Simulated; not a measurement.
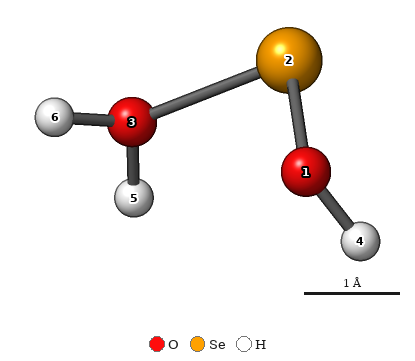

**Figure 1.** The structure (ball-and-stick view, seen at a tilt; atoms are numbered from 1 in the order of the input). Bond lengths as drawn: H–O 0.97 Å and O–Se 1.72 to 1.97 Å.

# Single-point calculation, with input and output: H3SeO2 (charge +1)

The run: single-point calculation of H3SeO2, charge +1, SMILES O[Se][OH2+]. Method and program: RKS r2SCAN-D4/def2-TZVPP.

The geometry is a minimum found at another level. The geometry comes from this level: PBE0-D4/def2-TZVP.

Log:
```
Functional definition: r2SCAN
  name "r2SCAN"
  cite "Furness, Kaplan, Ning, Perdew & Sun, J. Phys. Chem. Lett. 11, 8208 (2020) doi:10.1021/acs.jpclett.0c02405"
  cite "Furness, Kaplan, Ning, Perdew & Sun, J. Phys. Chem. Lett. 11, 9248 (2020) doi:10.1021/acs.jpclett.0c03077"
  parent r2scan
  parameter k0 = 0.174
  parameter k1 = 0.065
  parameter a1 = 4.9479
  exchange = r2scan_x(k0 = k0, k1 = k1, a1 = a1)
  correlation = r2scan_c
866 factors; their error is unknown
mean field evaluation 1: about -69463.3413 eV, gradient 1.1e2 eV
mean field evaluation 2: about -69365.8207 eV, gradient 2.1e2 eV
mean field evaluation 4: about -69482.1189 eV, gradient 2.4e1 eV
mean field evaluation 8: about -69483.1179 eV, gradient 2.8e-1 eV
mean field evaluation 16: about -69483.0842 eV, gradient 4.1e-4 eV
mean field -69483.08417140 eV, -2553.4562459729 hartree, gradient 2.4e-5 eV, S^2 0.000000; 0 other end points of the search recorded, 0 dependent functions left out
reference -69483.08417998 eV, -2553.4562462881 hartree; 26, 26 occupied and 126, 126 virtual orbitals, 866 factors
Total energy: -69483.10027089 eV, -2553.4568376182 hartree
```

This output came from the following input.

The input:
```yaml
crystal:
  periodic: [false, false, false]
  atoms:
    - {symbol: O, position_ang: [-1.383751, -0.744187, -0.490829]}
    - {symbol: Se, position_ang: [0.214079, -1.234771, -0.078584]}
    - {symbol: O, position_ang: [0.926895, 0.468317, 0.598834]}
    - {symbol: H, position_ang: [-1.449319, -0.486380, -1.424695]}
    - {symbol: H, position_ang: [1.153216, 1.178985, -0.023275]}
    - {symbol: H, position_ang: [0.538881, 0.818026, 1.418549]}
basis:
  gaussian: {orbitals: def2-TZVPP}
total_charge: 1
hamiltonian: {xc: r2scan, dispersion: d4}
```

Command:
```bash
dft run in.yaml --threads 2 --pin off --events-out ev --progress --plain --max-ram 4352MiB
```

Results in brief:

| quantity | value |
| --- | --- |
| outcome | converged |
| total energy | −69483.1003 eV |
| mean-field energy | −69483.0842 eV |
| dispersion energy | −0.0161 eV |
| SCF solution under orbital rotations | stable |
| hardware | 2 threads of Arm Neoverse V2, 23 GiB of memory available, shared host |
| wall time | 3.4 s (CPU time 6.3 s) |
| peak memory | 0.16 GiB |
